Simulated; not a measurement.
# Run report: C3H3O (charge −1), single-point calculation

- system: C3H3O, charge −1, SMILES CC#C[O-]
- method: RKS wB97M-V/def2-TZVPPD

The geometry is a minimum found at another level. The geometry comes from this level: PBE0-D4/def2-TZVPD.

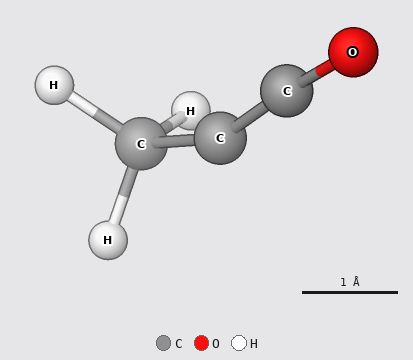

Fig. 1: The structure as given in the input (ball-and-stick view, seen at a tilt). Bond lengths as drawn: C–C 1.24 to 1.46 Å, C–H 1.10 to 1.11 Å and C–O 1.23 Å.

Input file
```yaml
crystal:
  periodic: [false, false, false]
  atoms:
    - {symbol: C, position_ang: [-0.138620, 0.928618, -0.154745]}
    - {symbol: C, position_ang: [-0.190477, -0.490787, 0.173619]}
    - {symbol: C, position_ang: [0.200413, -1.662249, 0.293635]}
    - {symbol: O, position_ang: [0.502870, -2.840616, 0.445928]}
    - {symbol: H, position_ang: [0.642892, 1.479593, 0.399843]}
    - {symbol: H, position_ang: [-1.078896, 1.460371, 0.065650]}
    - {symbol: H, position_ang: [0.061829, 1.125079, -1.223929]}
basis:
  gaussian: {orbitals: "def2-TZVPPD.json"}
total_charge: -1
hamiltonian: {xc: {name: wB97M-V}}
```

Launched with:
```bash
dft run in.yaml --threads 2 --pin off --events-out ev --progress --plain --max-ram 4352MiB
```

What the program printed
```
Functional definition: wB97M-V
  name "wB97M-V"
  cite "Mardirossian & Head-Gordon, J. Chem. Phys. 144, 214110 (2016) doi:10.1063/1.4952647"
  cite "Becke, J. Chem. Phys. 107, 8554 (1997) doi:10.1063/1.475007"
  cite "Vydrov & Van Voorhis, J. Chem. Phys. 133, 244103 (2010) doi:10.1063/1.3521275"
  # Of w^i u^j: cxij and so on, Table III.
  parameter omega = 0.3/bohr
  parameter cx = 0.15
  parameter cx01 = 1.007
  parameter cx10 = 0.259
  parameter css00 = 0.443
  parameter css04 = -1.437
  parameter css10 = -4.535
  parameter css20 = -3.390
  parameter css43 = 4.278
  parameter cos00 = 1.000
  parameter cos10 = 1.358
  parameter cos20 = 2.924
  parameter cos21 = -8.812
  parameter cos60 = -1.390
  parameter cos61 = 9.142
  parameter b = 6.0
  parameter c = 0.01
  gx(w, u) = 1 - cx + cx01*u + cx10*w
  gss(w, u) = css00 + css04*u^4 + css10*w + css20*w^2 + css43*w^4*u^3
  gos(w, u) = cos00 + cos10*w + (cos20 + cos21*u)*w^2 + (cos60 + cos61*u)*w^6
  exchange = spin_sum(e_x_unif_sr(omega)*gx(b97_w, b97_u_x)) + cx*exact_x_sr(omega) + exact_x_lr(omega)
  correlation = spin_sum(e_c_pw_mod_same_spin*gss(b97_w, b97_u_same))
      + integral(e_c_pw_mod_opposite_spin*gos(b97_w_opposite, b97_u_opposite)) + vv10(b, c)
883 factors; their error is unknown
271 factors; integrals over basis functions are off by at most 2.9e-5 eV
mean field evaluation 1: about -5204.2881 eV, gradient 2.8e1 eV
mean field evaluation 2: about -5204.9748 eV, gradient 2.4e1 eV
mean field evaluation 4: about -5206.0643 eV, gradient 2.1e0 eV
mean field evaluation 8: about -5206.0803 eV, gradient 3.8e-2 eV
mean field evaluation 16: about -5206.0762 eV, gradient 1.3e-4 eV
mean field -5206.07624235 eV, -191.3197731010 hartree, gradient 4.4e-5 eV, S^2 0.000000; 0 other end points of the search recorded, 0 dependent functions left out
reference -5206.07630311 eV, -191.3197753341 hartree; 15, 15 occupied and 187, 187 virtual orbitals, 883 factors
Total energy: -5206.07630311 eV, -191.3197753341 hartree
```

Results in brief

```tsv
quantity	value
outcome	converged
total energy	−5206.0763 eV
SCF solution under orbital rotations	stable
hardware	2 threads of Arm Neoverse V1, 23 GiB of memory available, shared host
wall time	11 s (CPU time 21 s)
peak memory	0.43 GiB
```
